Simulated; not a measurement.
# V_O in ThSiO4 (I4_1/amd), charge −1

Wanted: the geometry of V_O at charge −1 in ThSiO4 (I4_1/amd), and the states that it brings. We take a cell of 96 host atoms with 1 O taken out.

Program: an electronic-structure code. Level of theory: plane-wave PAW DFT, PBEsol; relaxation and single points of a defect supercell at fixed charge in a uniform background. Results are calculated unless marked as measured.

### 1. Set-up

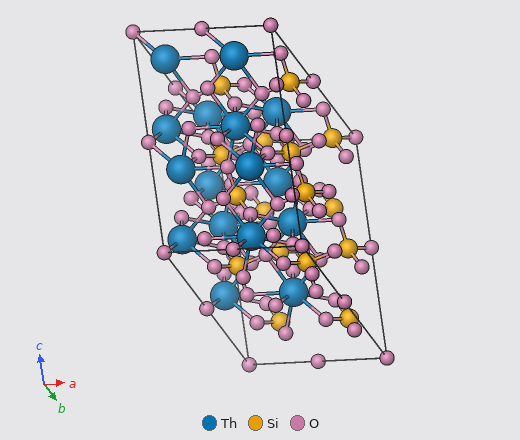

The cell as given, slightly off an axis (thorium blue, silicon orange, oxygen pink). Bonds to atoms that aren't drawn are left out. Some periodic images of atoms are drawn too.

The cell holds 95 atoms: 16 Th, 16 Si and 63 O. Cell: a = 11.891 Å, b = 11.891 Å, c = 11.891 Å, α = 106.3°, β = 106.3°, γ = 116.0°. It derives from ThSiO4 (space group I4_1/amd). Nearest the centre at fractional (0.583, 0.672, 0.589): Si87 at 1.64 Å, Th86 at 2.36 Å, Th85 at 2.45 Å, O56 at 2.53 Å, O9 at 2.76 Å, O72 at 2.76 Å, O94 at 2.82 Å, O79 at 3.06 Å. The cell carries charge −1.

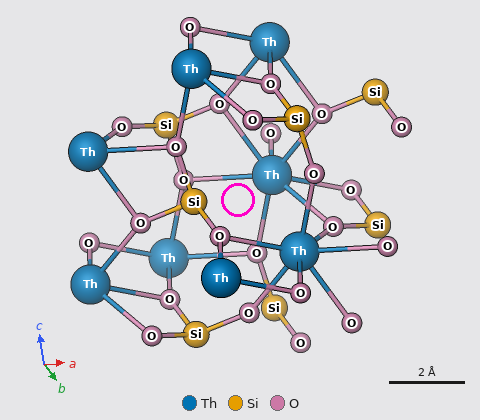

The atoms within 5 Å of the centre. A ring marks the centre wherever it is empty.

The host's dielectric constants go in as inputs: (3.70, 3.70, 3.93) for the electrons alone, (13.49, 13.49, 12.00) with the ions, computed on the host (DFPT, PBEsol).

The cell's shortest repeat is 11.9 Å.

The total moment is held at 1 μB.

### 2. Geometry, PBEsol

Random displacements of about 0.05 Å break the site symmetry at the start, so that the relaxation can reach a distorted minimum if there is one. Forces are taken at the zone centre alone. The cell holds 1 electron more than the neutral one, with a uniform background that keeps it neutral on the whole. The electron count is odd, so at least one spin is unpaired; this run locks the moment at 1 μB.

qm1_M1.relax/input.yaml

```yaml
crystal:
  lattice:
    - [-3.56516472, 3.56516472, 3.15100378]
    - [3.56516472, -3.56516472, 3.15100378]
    - [3.56516472, 3.56516472, -3.15100378]
  atoms:
    - { symbol: Th, position: [0.5, 0.5, 0.0] }
    - { symbol: Th, position: [0.25, 0.75, 0.5] }
    - { symbol: Si, position: [0.0, 0.0, 0.0] }
    - { symbol: Si, position: [0.75, 0.25, 0.5] }
    - { symbol: O, position: [0.166937, 0.344175, 0.177237] }
    - { symbol: O, position: [0.7397, 0.416937, 0.322763] }
    - { symbol: O, position: [0.094175, 0.416937, 0.677237] }
    - { symbol: O, position: [0.166937, 0.9897, 0.822763] }
    - { symbol: O, position: [0.655825, 0.833063, 0.822763] }
    - { symbol: O, position: [0.583063, 0.2603, 0.677237] }
    - { symbol: O, position: [0.583063, 0.905825, 0.322763] }
    - { symbol: O, position: [0.0103, 0.833063, 0.177237] }
  supercell: [2, 2, 2]
  defects: [{ vacancy: 88 }]
total_charge: -1
basis:
  ecutwfc: 420
  xc_grid: 2
hamiltonian:
  xc: pbesol
  pseudopotentials: { kind: paw, paw: { folder: soft_1 }, xc_functional: pbe }
kpoints:
  mp_grid: { grid: [1, 1, 1] }
magnetization:
  spin_polarized: true
  initial_magnetization: 1
  spin_locking: { lock_magnetization: hard }
scf:
  occupations: { method: fixed }
  max_iter: 100
output:
  forces: true
  charged_corrections:
    epsilon: [3.7, 3.7, 3.93]
    static_epsilon: [13.49, 13.49, 12.0]
    defect_position: [0.583469, 0.672088, 0.588619]
relax:
  f_tol: 0.02
  max_steps: 60
  random_displacement: { amplitude: 0.05, seed: 699 }
checkpoint:
  write: "../qm1_M1.relax.run"
  compress: false
  write_wavefunctions: true
  write_every: 100000
```

Run with:

```bash
> dft run input.yaml --threads 4 --pin off --max-ram 17899MiB --backend cpu --events-out ev --progress --plain --runs-dir out
```

Numbers of over 12 decimals in the logs are rounded to 6 here.

Output:

```text
[... repeated set-up lines and file paths are left out, and long positions are rounded to six places ...]
Engine: dft, aarch64-unknown-linux-gnu
Pseudopotentials: kind: paw
Pseudopotential: Th, paw, valence charge 12, recommended cutoff 420 eV (normal), soft_1/Th.paw
Pseudopotential: Si, paw, valence charge 4, recommended cutoff 420 eV (normal), soft_1/Si.paw
Pseudopotential: O, paw, valence charge 6, recommended cutoff 420 eV (normal), soft_1/O.paw
Functional definition: PBEsol
  exchange = pbesol_x
  correlation = pbesol_c
Crystal: 95 atoms, lattice volume = 1281.617 Å³
Basis set: ecut = 420 eV, 25017 PW (Γ), exchange–correlation on 160×160×160 points (8 copies of the dense FFT grid, shifted against one another)
Bands: 413, of which v1, the nominal top of the filled ones, is band 318 counted from 1 (317 counted from 0)
Symmetry: 1 space group operations
k-points: 1
Non-local potential: Th, projectors of the file, l = 0: 3, l = 1: 2, l = 2: 2, l = 3: 3
Non-local potential: Si, projectors of the file, l = 0: 2, l = 1: 2, l = 2: 1
Non-local potential: O, projectors of the file, l = 0: 2, l = 1: 2, l = 2: 1
PAW form: soft (Blöchl's): semilocal exchange-correlation on the pseudo side does not see the compensation charge
PAW frozen core: Th, regenerated for the run's functional, and the local potential with it (the file was generated under x = pbe(κ = 0.804, μ = 0.219515), c = pbe(β = 0.066725))
PAW frozen core: Si, regenerated for the run's functional, and the local potential with it (the file was generated under x = pbe(κ = 0.804, μ = 0.219515), c = pbe(β = 0.066725))
PAW frozen core: O, regenerated for the run's functional, and the local potential with it (the file was generated under x = pbe(κ = 0.804, μ = 0.219515), c = pbe(β = 0.066725))
PAW one-centre angular grid: Th, 590 points (default); XC on 64 Gauss nodes
PAW one-centre angular grid: Si, 110 points (default); XC on 64 Gauss nodes
PAW one-centre angular grid: O, 110 points (default); XC on 64 Gauss nodes
Initial density: superposition of atomic densities (chi_scale 0.1, normalization cell, long waves kept (reshape's long-wave potential 0.18 eV rms))
Starting moments: Σ|m| = 1 μB on 95 of 95 sites
Initial wavefunctions: pseudopotential atomic-orbital guess
Functional: x = pbesol(κ = 0.804, μ = 0.123457), c = pbesol(β = 0.046)
SCF iter   1: F=—  HF=-254435.474776 eV  |F-HF|=—  |Δ(HF+E_count)|=         —  Δρ=3.33e-2 (↑3.33e-2 ↓3.18e-2)  dr2=9.92e1  dr2_m=2.09e-1  M=1.000 μB ∫|m|=1.094 μB  β_m=0.30  ethr=3.10e-3  ⟨swp⟩=4.0  Hψ=2664  notcnv=0  defer=174
preconditioner: auto → Resta (q_TF=auto, 2.427 Å⁻¹)  ε∞=5.6  [insulator: Δε(μ)=0.238 eV  Ē_g=11.857 eV  n_scr=312 (ndim 8)  ℏωp=25.5 eV  f_vac=0.000  ε∞_Penn≈5.6]
spin=Collinear: Resta preconditioning applied to the charge; magnetization (m = ρ↑ − ρ↓) channel mixes plain (no charge-response kernel on spin).
SCF iter   2: F=—  HF=-254421.250055 eV  |F-HF|=—  |Δ(HF+E_count)|=    1.42e1  Δρ=2.30e-2 (↑2.30e-2 ↓2.24e-2)  dr2=4.67e1  dr2_m=7.26e-2  M=1.000 μB ∫|m|=1.059 μB  β_m=0.60  ethr=3.10e-3  ⟨swp⟩=4.0  Hψ=1315  notcnv=0  defer=168
SCF iter   3: F=—  HF=-254409.638828 eV  |F-HF|=—  |Δ(HF+E_count)|=    1.16e1  Δρ=7.86e-3 (↑7.86e-3 ↓5.76e-3)  dr2=3.19e0  dr2_m=8.38e-2  M=1.000 μB ∫|m|=1.073 μB  β_m=0.63  ethr=3.10e-3  ⟨swp⟩=8.0  Hψ=1925  notcnv=0  defer=172
SCF iter   4: F=—  HF=-254409.311751 eV  |F-HF|=—  |Δ(HF+E_count)|=   3.27e-1  Δρ=4.99e-3 (↑4.99e-3 ↓2.49e-3)  dr2=1.11e0  dr2_m=6.31e-2  M=1.000 μB ∫|m|=1.098 μB  β_m=0.77  ethr=5.03e-4  ⟨swp⟩=6.0  Hψ=1527  notcnv=0  defer=181
SCF iter   5: F=—  HF=-254409.576715 eV  |F-HF|=—  |Δ(HF+E_count)|=   2.65e-1  Δρ=7.06e-3 (↑7.06e-3 ↓1.44e-3)  dr2=2.28e0  dr2_m=1.36e-1  M=1.000 μB ∫|m|=1.117 μB  β_m=0.58  ethr=1.75e-4  ⟨swp⟩=7.0  Hψ=2208  notcnv=0  defer=187
SCF iter   6: F=—  HF=-254409.356673 eV  |F-HF|=—  |Δ(HF+E_count)|=   2.20e-1  Δρ=2.63e-3 (↑2.63e-3 ↓7.90e-4)  dr2=3.89e-1  dr2_m=1.82e-2  M=1.000 μB ∫|m|=1.082 μB  β_m=0.79  ethr=1.75e-4  ⟨swp⟩=6.0  Hψ=2161  notcnv=0  defer=187
SCF iter   7: F=—  HF=-254409.363039 eV  |F-HF|=—  |Δ(HF+E_count)|=   6.37e-3  Δρ=1.42e-3 (↑1.42e-3 ↓7.33e-4)  dr2=9.95e-2  dr2_m=4.21e-3  M=1.000 μB ∫|m|=1.077 μB  β_m=0.70  ethr=6.12e-5  ⟨swp⟩=6.5  Hψ=1254  notcnv=0  defer=187
SCF iter   8: F=—  HF=-254409.359842 eV  |F-HF|=—  |Δ(HF+E_count)|=   3.20e-3  Δρ=3.30e-4 (↑3.30e-4 ↓2.04e-4)  dr2=4.66e-3  dr2_m=2.01e-4  M=1.000 μB ∫|m|=1.080 μB  β_m=0.76  ethr=1.57e-5  ⟨swp⟩=5.5  Hψ=1061  notcnv=0  defer=187
SCF iter   9: F=—  HF=-254409.363534 eV  |F-HF|=—  |Δ(HF+E_count)|=   3.69e-3  Δρ=3.57e-4 (↑3.57e-4 ↓9.46e-5)  dr2=6.92e-3  dr2_m=3.48e-4  M=1.000 μB ∫|m|=1.081 μB  β_m=0.76  ethr=7.33e-7  ⟨swp⟩=2.5  Hψ=1361  notcnv=0  defer=187
SCF iter  10: F=—  HF=-254409.363539 eV  |F-HF|=—  |Δ(HF+E_count)|=   5.82e-6  Δρ=1.13e-4 (↑1.13e-4 ↓6.37e-5)  dr2=5.62e-4  dr2_m=2.57e-5  M=1.000 μB ∫|m|=1.081 μB  β_m=0.70  ethr=7.33e-7  ⟨swp⟩=3.0  Hψ=935  notcnv=0  defer=187
SCF iter  11: F=—  HF=-254409.363545 eV  |F-HF|=—  |Δ(HF+E_count)|=   5.31e-6  Δρ=3.80e-5 (↑3.80e-5 ↓1.88e-5)  dr2=7.01e-5  dr2_m=3.34e-6  M=1.000 μB ∫|m|=1.081 μB  β_m=0.72  ethr=8.85e-8  ⟨swp⟩=2.0  Hψ=1041  notcnv=0  defer=187
SCF iter  12: F=—  HF=-254409.363555 eV  |F-HF|=—  |Δ(HF+E_count)|=   9.76e-6  Δρ=1.02e-5 (↑1.02e-5 ↓5.54e-6)  dr2=6.11e-6  dr2_m=2.31e-7  M=1.000 μB ∫|m|=1.081 μB  β_m=0.76  ethr=1.57e-9  ⟨swp⟩=4.0  Hψ=2448  notcnv=0
SCF iter  13: F=—  HF=-254409.363556 eV  |F-HF|=—  |Δ(HF+E_count)|=   1.62e-6  Δρ=9.31e-6 (↑9.31e-6 ↓2.93e-6)  dr2=4.41e-6  dr2_m=2.32e-7  M=1.000 μB ∫|m|=1.081 μB  β_m=0.76  ethr=9.62e-10  ⟨swp⟩=5.0  Hψ=1834  notcnv=0
SCF iter  14: F=-254409.363556 eV  HF=-254409.363556 eV  |F-HF|=6.57e-8  |Δ(HF+E_count)|=   3.18e-8  Δρ=2.19e-6 (↑2.19e-6 ↓1.44e-6)  dr2=2.36e-7  dr2_m=7.56e-9  M=1.000 μB ∫|m|=1.081 μB  ethr=6.94e-10  ⟨swp⟩=3.5  Hψ=1461  notcnv=0
SCF 1 converged in 14 iterations: F = -254409.363556 eV  dr2 = 2.36e-7
  greatest PAW one-centre occupation: 0.981 electrons in one spin orbital (limit 2), on the Th atom at site 12 (counted from 0), in its partial waves of l = 0
relax step   1: F+E_penalty+E_count = -254409.36355610 eV  Δ(F+E_penalty+E_count) = +0.000e0 eV  max|allowed force component| = 3.795e0 eV/Å  Δτ_max = 0.0000 Å  (14 SCF iters, dr2 threshold 1.00e-5 eV, accepted)
[... the SCF cycles and remarks between the steps are left out from here to the last step ...]
relax step   2: F+E_penalty+E_count = -254410.75965236 eV  Δ(F+E_penalty+E_count) = -1.396e0 eV  max|allowed force component| = 2.773e0 eV/Å  Δτ_max = 0.1946 Å  (10 SCF iters, dr2 threshold 1.00e-4 eV, accepted)
[...]
relax step  15: F+E_penalty+E_count = -254412.00668952 eV  Δ(F+E_penalty+E_count) = -3.785e-3 eV  max|allowed force component| = 4.052e-2 eV/Å  Δτ_max = 0.0161 Å  (6 SCF iters, dr2 threshold 4.68e-6 eV, accepted)
relax step  16: F+E_penalty+E_count = -254412.00735057 eV  Δ(F+E_penalty+E_count) = -6.610e-4 eV  max|allowed force component| = 3.720e-2 eV/Å  Δτ_max = 0.0195 Å  (9 SCF iters, dr2 threshold 4.72e-7 eV, accepted)
SCF iter   1: F=—  HF=-254412.006154 eV  |F-HF|=—  |Δ(HF+E_count)|=         —  Δρ=2.39e-4 (↑2.39e-4 ↓1.77e-4)  dr2=1.38e-3  dr2_m=7.84e-5  M=1.000 μB ∫|m|=1.080 μB  β_m=0.30  ethr=1.64e-6  ⟨swp⟩=5.5  Hψ=1634  notcnv=0  defer=187
SCF iter   2: F=—  HF=-254412.006113 eV  |F-HF|=—  |Δ(HF+E_count)|=   4.13e-5  Δρ=1.83e-4 (↑1.83e-4 ↓1.29e-4)  dr2=7.80e-4  dr2_m=5.00e-5  M=1.000 μB ∫|m|=1.080 μB  β_m=0.65  ethr=2.17e-7  ⟨swp⟩=2.0  Hψ=851  notcnv=0  defer=173
SCF iter   3: F=—  HF=-254412.006133 eV  |F-HF|=—  |Δ(HF+E_count)|=   2.03e-5  Δρ=6.66e-5 (↑6.66e-5 ↓5.04e-5)  dr2=1.52e-4  dr2_m=5.15e-6  M=1.000 μB ∫|m|=1.080 μB  β_m=0.60  ethr=1.23e-7  ⟨swp⟩=3.0  Hψ=1273  notcnv=0  defer=166
SCF iter   4: F=—  HF=-254412.006126 eV  |F-HF|=—  |Δ(HF+E_count)|=   7.32e-6  Δρ=2.92e-5 (↑2.92e-5 ↓1.74e-5)  dr2=2.74e-5  dr2_m=1.40e-6  M=1.000 μB ∫|m|=1.080 μB  β_m=0.80  ethr=2.39e-8  ⟨swp⟩=2.0  Hψ=1230  notcnv=0  defer=165
SCF iter   5: F=—  HF=-254412.008090 eV  |F-HF|=—  |Δ(HF+E_count)|=   1.96e-3  Δρ=8.94e-6 (↑8.94e-6 ↓7.93e-6)  dr2=2.75e-6  dr2_m=8.03e-8  M=1.000 μB ∫|m|=1.080 μB  β_m=0.77  ethr=4.31e-9  ⟨swp⟩=3.5  Hψ=1274  notcnv=0  defer=162
SCF iter   6: F=—  HF=-254412.008090 eV  |F-HF|=—  |Δ(HF+E_count)|=   1.72e-7  Δρ=5.23e-6 (↑5.23e-6 ↓4.14e-6)  dr2=6.47e-7  dr2_m=5.43e-8  M=1.000 μB ∫|m|=1.080 μB  β_m=0.83  ethr=4.32e-10  ⟨swp⟩=3.0  Hψ=1273  notcnv=0  defer=162
SCF iter   7: F=—  HF=-254412.008090 eV  |F-HF|=—  |Δ(HF+E_count)|=   1.84e-7  Δρ=2.69e-6 (↑2.69e-6 ↓1.66e-6)  dr2=1.43e-7  dr2_m=1.97e-8  M=1.000 μB ∫|m|=1.080 μB  β_m=0.87  ethr=1.02e-10  ⟨swp⟩=3.5  Hψ=1274  notcnv=0  defer=162
iter 8 did not close the SCF: its close was put off for a magnetic moment that had not settled (scf_convergence_deferred on its scf_iter line)
SCF iter   8: F=-254412.008090 eV  HF=-254412.008090 eV  |F-HF|=2.33e-10  |Δ(HF+E_count)|=   9.94e-8  Δρ=1.00e-6 (↑1.00e-6 ↓5.67e-7)  dr2=1.92e-8  dr2_m=2.80e-9  M=1.000 μB ∫|m|=1.080 μB  β_m=0.93  ethr=1.57e-11  ⟨swp⟩=5.5  Hψ=2438  notcnv=0
SCF iter   9: F=-254412.008090 eV  HF=-254412.008090 eV  |F-HF|=8.24e-9  |Δ(HF+E_count)|=   1.50e-8  Δρ=6.48e-7 (↑6.48e-7 ↓4.77e-7)  dr2=1.31e-8  dr2_m=5.88e-10  M=1.000 μB ∫|m|=1.080 μB  ethr=3.02e-12  ⟨swp⟩=1.0  Hψ=2109  notcnv=0
SCF 17 converged in 9 iterations: F = -254412.008090 eV  dr2 = 1.31e-8
relax step  17: F+E_penalty+E_count = -254412.00809021 eV  Δ(F+E_penalty+E_count) = -7.396e-4 eV  max|allowed force component| = 1.260e-2 eV/Å  Δτ_max = 0.0112 Å  (9 SCF iters, accepted)
NSCF: frozen V_eff on 1 k-points
the band table was solved once a step of the walk had ended and its energy, with any forces and stress, was formed, with the checks that follow a solve (3761 applications of the Hamiltonian). They found nothing against the state; [...]
SCF converged after 9 iterations
Stability checked in part: among states of this total moment the steps that led to this state did not find it unstable. No probe was made; neither looks for a lower state of another moment (fixed_total_moment; see scf.lower_state_search)
Magnetization: 1.0000 μB (318.0000 up, 317.0000 down)
Absolute magnetization: 1.0808 μB (∫|ρ↑−ρ↓|, with the PAW one-centre terms)
Spin contamination: 0.0029 ħ² per cell (⟨S²⟩ above its minimum at these occupations)
Per-site moments (μB) at R_I (Å): [(0.000901267, 0.972562), (0.00426463, 0.961545), (0.00021571, 0.676051), [... 92 left out ...]
Free energy (F): -254412.008090 eV
Harris-Foulkes:  -254412.008090 eV  (|F-HF|=8.24e-9)
Internal energy: -254412.008090 eV  (E = F + TS)
E sigma→0 (E₀):  -254412.008090 eV
Fermi energy:    12.317585 (↑ 12.317585, ↓ 9.360912) eV
--- Per-component energies (eV) ---
  E_band       = -820.308684
  E_kinetic    = 15024.670129
  E_local      = -30516.621947  (includes V_loc(G=0)·N_el)
  E_nonlocal   = 6076.741164
  E_hartree    = 10784.440277
  E_xc         = -14909.563420
  E_vxc        = -9422.589597  (∫ρ·V_xc dr)
  E_paw        = -204634.662280  (= ΣΔE_a)
  E_vpaw       = -3551.438437  (= ΣTr[D̂ρ^β])
  E_aug_tail   = 0.049484  (compensation charges beyond the density's cutoff)
  E_ewald      = -36241.983316
  E_core_change = 4.921818  (= ΣΔE_core)
  E_smearing   = -0.000000  (= −TS)
  E_closure    = -0.000000  (closes the sum)
  E_deformation_potential = -17.448638  (in the stress; not in F)
  Σ components = -254412.008090   (vs F -254412.008090, Δ=0.00e0)
--- Forces (eV/Å), atoms counted from 1 ---
  atom   1  Th     0.00225183     0.00165502     0.00087399
  atom   2  Th     0.00138172    -0.00522194    -0.00360488
  [... 6 atoms left out ...]
  atom   9  O      0.00060743    -0.00241975    -0.00047364
  [... 32 atoms left out ...]
  atom  42  O      0.00546317    -0.00417139    -0.00424031
  [... 13 atoms left out ...]
  atom  56  O     -0.00301064     0.00204468     0.00056956
  [... 15 atoms left out ...]
  atom  72  O     -0.00017177    -0.00649959     0.00862600
  [... 6 atoms left out ...]
  atom  79  O      0.00471923     0.00536951    -0.00343474
  [... 5 atoms left out ...]
  atom  85  Th     0.00371339     0.00336647     0.00194556
  atom  86  Th    -0.01103942     0.00871050     0.01240850
  atom  87  Si     0.00146101     0.00813412    -0.01259555
  [... 2 atoms left out ...]
  atom  90  O      0.00034951    -0.00410201     0.00214520
  [... 3 atoms left out ...]
  atom  94  O      0.00144600    -0.00495717     0.00575974
  [... 1 atom left out ...]
  max |Σ_I F_I| component: 4.59e-5 eV/Å
--- Charged-cell corrections in eV (Makov–Payne, q = -1.000 e, ε = [13.490, 13.490, 12.000]) ---
  F (periodic)     = -254412.008090  (uncorrected; the corrections below are reported, never added to it)
  E_corr1          = +0.147555  (monopole, q²α_M/2ε̄L, of the cell on which ε is isotropic)
  F Makov-Payne    = -254411.860535  (F + E_corr1; no measured alignment; for a localised charge, not one spread in a band: unchecked)
  no potential alignment in this run, which stands beside a crystal: run the host's input off dft write-host-input, and read the two finished runs by dft place-levels (neither reads a slab, a wire or a sheet, whose cell leaves a vacuum)
--- Band table (eV) ---
  k-point 0 ↑: bands = ["-29.0389", "-29.0285", "-29.0124", "-29.0029", [... 405 left out ...] "13.7139", "13.7311", "13.7316", "13.7408"]
  k-point 0 ↓: bands = ["-29.0378", "-29.0277", "-29.0080", "-28.9992", [... 405 left out ...] "13.7254", "13.7360", "13.7370", "13.7474"]
--- Relaxed structure (17 steps of the walk, 15 accepted, 0 SCFs on fresh bases) ---
  F+E_penalty+E_count = -254412.00809021 eV   max|allowed force component| = 1.260e-2 eV/Å
  atoms:
    - { symbol: Th, position: [0.249412, 0.249329, -0.000742] }
    - { symbol: Th, position: [0.127492, 0.375406, 0.251939] }
    [... 6 atoms left out ...]
    - { symbol: O, position: [0.327545, 0.421200, 0.416425] }
    [... 32 atoms left out ...]
    - { symbol: O, position: [0.368213, 0.707315, 0.661245] }
    [... 13 atoms left out ...]
    - { symbol: O, position: [0.582494, 0.499808, 0.416209] }
    [... 15 atoms left out ...]
    - { symbol: O, position: [0.503833, 0.420559, 0.592601] }
    [... 6 atoms left out ...]
    - { symbol: O, position: [0.545752, 0.708208, 0.332336] }
    [... 5 atoms left out ...]
    - { symbol: Th, position: [0.744882, 0.746858, 0.500840] }
    - { symbol: Th, position: [0.622757, 0.868737, 0.744851] }
    - { symbol: Si, position: [0.509043, 0.528521, 0.518943] }
    [... 2 atoms left out ...]
    - { symbol: O, position: [0.545256, 0.707557, 0.838863] }
    [... 3 atoms left out ...]
    - { symbol: O, position: [0.790014, 0.951994, 0.661744] }
    [... 1 atom left out ...]
```

Run time: 8.7 min. Hardware: 4 threads of Arm Neoverse V1, shared host; peak memory 3.1 GiB.

[end of part 1 of 2]

[Logs are printed without paths, hosts, clocks, repeated set-up lines and the standing remarks that a program may print on its own settings, such as how far it seeks lower states.]

[Hosts, paths, dates, database ids (printed as entryN), source tags and the programs' standing remarks are cut or masked in the printed files.]

[A defect's name tells the site on which it was built; relaxed atoms can leave that site.]

[For some hosts the program warned that the k-mesh of the response run may be too coarse for force constants and the static dielectric constant; such warnings are not shown here.]
